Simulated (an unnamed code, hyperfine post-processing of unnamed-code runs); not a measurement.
# LiMnPO4: isotropic lines and sites in a paramagnetic 31P spectrum

Calculated values: DFT, PBEsol+U, plane-wave PAW, default files (PAW set soft_2), collinear spin, scalar-relativistic (unnamed code), contact and point-dipole shifts scaled to 298 K with Θ = 0 K (a pure Curie law); spin-only moments, above the ordering temperature.

```
Mn P O Li
1.0
     7.26789    0.00000    0.00000
     0.00000    7.26789    0.00000
     0.00000    0.00000    7.26789
Mn P O Li
4 4 16 4
Direct
  0.74447 0.24447 0.25553
  0.75553 0.75553 0.75553
  0.24447 0.25553 0.74447
  0.25553 0.74447 0.24447
  0.53064 0.46936 0.96936
  0.46936 0.96936 0.53064
  0.96936 0.53064 0.46936
  0.03064 0.03064 0.03064
  0.02259 0.10473 0.82805
  0.84939 0.65061 0.34939
  0.82805 0.02259 0.10473
  0.89527 0.32805 0.47741
  0.60473 0.67195 0.97741
  0.67195 0.97741 0.60473
  0.65061 0.34939 0.84939
  0.47741 0.89527 0.32805
  0.52259 0.39527 0.17195
  0.34939 0.84939 0.65061
  0.32805 0.47741 0.89527
  0.39527 0.17195 0.52259
  0.10473 0.82805 0.02259
  0.17195 0.52259 0.39527
  0.15061 0.15061 0.15061
  0.97741 0.60473 0.67195
  0.79770 0.20230 0.70230
  0.70230 0.79770 0.20230
  0.29770 0.29770 0.29770
  0.20230 0.70230 0.79770
```

31P MAS at 4.7 T (81.1 MHz), 62.5 kHz, 298 K; contact and dipolar shift alone, no orbital or quadrupolar part; lines under 1.5 % of the strongest are left out. Lines of the NMR spectrum (strongest = 100):

| position (ppm) | intensity |
| --- | --- |
| 9579.8 | 2.5 |
| 10350.6 | 8.6 |
| 11121.5 | 100 |
| 11892.3 | 12 |

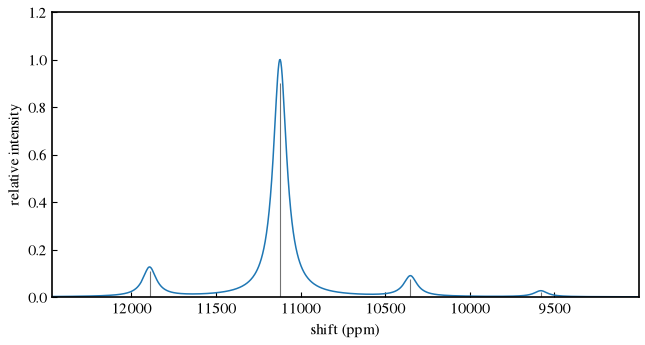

The NMR spectrum, broadened with Lorentzians of width 96 ppm; bars mark the lines.

**Question.** Which lines are isotropic ones rather than spinning sidebands, and which P atoms give them?

Sidebands are spaced by 771 ppm (the spinning rate over the resonance of 81.1 MHz). An isotropic line need not be the tallest: it is the area-weighted centre of its own family of sidebands, and the one that stays put when the rate is changed. Isotropic shifts: 11121 ppm for atom 5 and the 3 atoms equivalent to it (3 Mn through links of 116° (3)), reduced anisotropy -931 ppm.

Cost of the run (unnamed code, SCF and fields at the nuclei, PBEsol+U, spin-polarised, LiMnPO4, 28 atoms, k-mesh 3×3×3, cutoff 420 eV): 29 s of wall time on 4 threads of Arm Neoverse V1, shared host.

[Logs are printed without paths, hosts, clocks, repeated set-up lines and the standing remarks that a program may print on its own settings, such as how far it seeks lower states.]

[Hosts, paths, dates, database ids (printed as entryN), source tags and the programs' standing remarks are cut or masked in the printed files.]
